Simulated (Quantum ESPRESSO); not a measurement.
**A series of single points on CdF₂**

System: CdF₂ (Fm-3m, 3 atoms in the cell).
Method: Kohn-Sham DFT of a periodic cell, r2SCAN, SG15 PBE 1.2, no spin polarisation (Quantum ESPRESSO 7.5).

The 7 runs differ only in the geometry, by an even scaling of the cell at fixed fractional positions. The structure derives from an entry of the Crystallography Open Database.

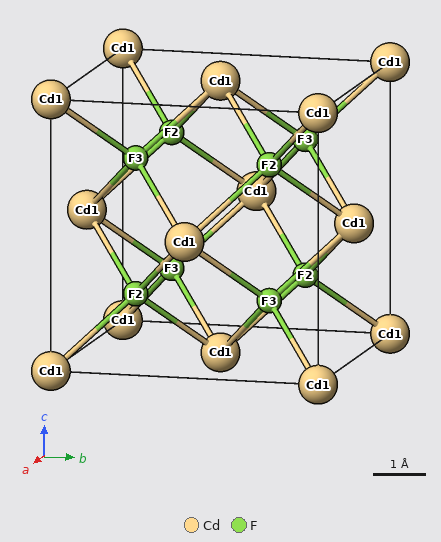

Figure 1. The structure of run 4 (ball-and-stick view of the cell 4 times as large as that of the calculation, set on its symmetry axes, seen slightly off an axis; atoms are numbered from 1 in the order of the input).

**Input of run 4**
```
&CONTROL
  calculation = 'scf'
  prefix = 'pwscf'
  outdir = './tmp'
  pseudo_dir = './pseudo'
  tstress = .true.
  disk_io = 'nowf'
/
&SYSTEM
  ibrav = 0
  nat = 3
  ntyp = 2
  ecutwfc = 88
  nbnd = 25
  input_dft = 'r2scan'
  occupations = 'smearing'
  smearing = 'fd'
  degauss = 0.00367493
  nosym = .true.
  nr1 = 48
  nr2 = 48
  nr3 = 48
/
&ELECTRONS
  conv_thr = 1d-08
  electron_maxstep = 120
  mixing_beta = 0.5
/
ATOMIC_SPECIES
Cd   112.4140 Cd_ONCV_PBE-1.2.upf
F     18.9984 F_ONCV_PBE-1.2.upf
CELL_PARAMETERS angstrom
   0.0000000000    2.6940000000    2.6940000000
   2.6940000000    0.0000000000    2.6940000000
   2.6940000000    2.6940000000    0.0000000000
ATOMIC_POSITIONS crystal
Cd     0.0000000000    0.0000000000    0.0000000000
F      0.7500000000    0.7500000000    0.7500000000
F      0.2500000000    0.2500000000    0.2500000000
K_POINTS automatic
4 4 4 0 0 0
```

Command:
```bash
OMP_NUM_THREADS=1 mpirun -n 4 pw.x -nk 2 -in pw.in > pw.out
```

Run 6 differs from it as follows:
```diff
-   0.0000000000    2.6940000000    2.6940000000
-   2.6940000000    0.0000000000    2.6940000000
-   2.6940000000    2.6940000000    0.0000000000
+   0.0000000000    2.7294514339    2.7294514339
+   2.7294514339    0.0000000000    2.7294514339
+   2.7294514339    2.7294514339    0.0000000000
```

**Results, with one run withheld**

| run | volume per atom (Å³) | free energy per atom, from the lowest run given (meV) | pressure (GPa) | gap on the mesh (eV) |
| --- | --- | --- | --- | --- |
| 1 | 12.253 | 13.58 | 6.91 | 3.89 |
| 2 | 12.513 | 4.69 | 3.97 | 3.81 |
| 3 | 12.774 | 0.34 | 1.35 | 3.73 |
| 4 | 13.035 | 0.00 | −0.98 | 3.65 |
| 5 | 13.295 | 3.25 | −3.06 | 3.58 |
| 6 | 13.556 | ? | ? | ? |
| 7 | 13.817 | 18.96 | −6.55 | 3.43 |

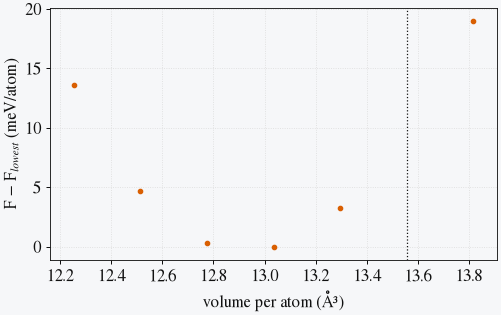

Figure 2. Free energy per atom of the runs given; the dotted line marks run 6.

Estimate the energy of run 6 from the others.

A cubic polynomial in V^(−2/3) (the Birch–Murnaghan form), fitted to the 6 runs given, misses them by at most 0.01 meV per atom. With x = V^(−2/3) − 0.18151 Å⁻², it reads F = −0.32 − 34.846 x + 3.1528e+05 x² + 7.7562e+05 x³ (meV per atom). At run 6 it gives 9.69 meV per atom, and the run itself gives 9.68. The slope of the fit gives a pressure −dF/dV of −4.86 GPa there, and the run prints −4.91 GPa. The fit has its minimum at 12.926 Å³ per atom, where V d²F/dV² gives 115 GPa: the bulk modulus at this level, since symmetry fixes the shape and the positions. The gap on the mesh goes, without turning, from 3.89 eV in run 1 to 3.43 eV in run 7; run 6 has 3.51 eV. These are gaps of this functional on this mesh, which can miss the band edges; they aren't the measured gap.

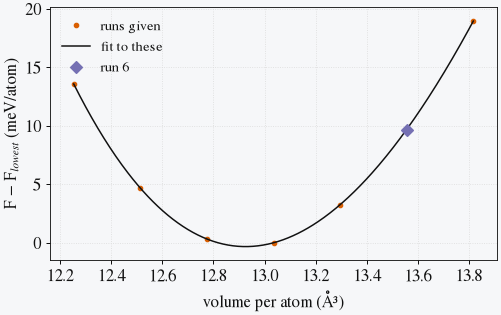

Figure 3. The fit and the withheld run.

**Some lines of the output (run 6)**
```
[...]
     number of k points=    36  Fermi-Dirac smearing, width (Ry)=  0.0037
     total energy              =    -406.52091808 Ry
     total energy              =    -406.64154633 Ry
     total energy              =    -406.65136265 Ry
     total energy              =    -406.65459490 Ry
     total energy              =    -406.65464205 Ry
     total energy              =    -406.65464432 Ry
     total energy              =    -406.65464436 Ry
     total energy              =    -406.65464444 Ry
     the Fermi energy is     8.3112 ev
!    total energy              =    -406.65464444 Ry
     The total energy is F=E-TS. E is the sum of the following terms:
     Computing stress (Cartesian axis) and pressure
          total   stress  (Ry/bohr**3)                   (kbar)     P=      -49.06
```

Notes: Further notes kept with the run: potentials made for another functional. Points of doubt noted for this run: coarse mesh; potentials made for another functional.

Time and hardware: 7 timed runs behind this (r2SCAN single point; inputs of 3 atoms) needed 31 to 33 s of wall time each (median 32 s), on 4 MPI ranks of Intel Xeon 6975P-C (Granite Rapids). The hosts were shared, so the times are rough.
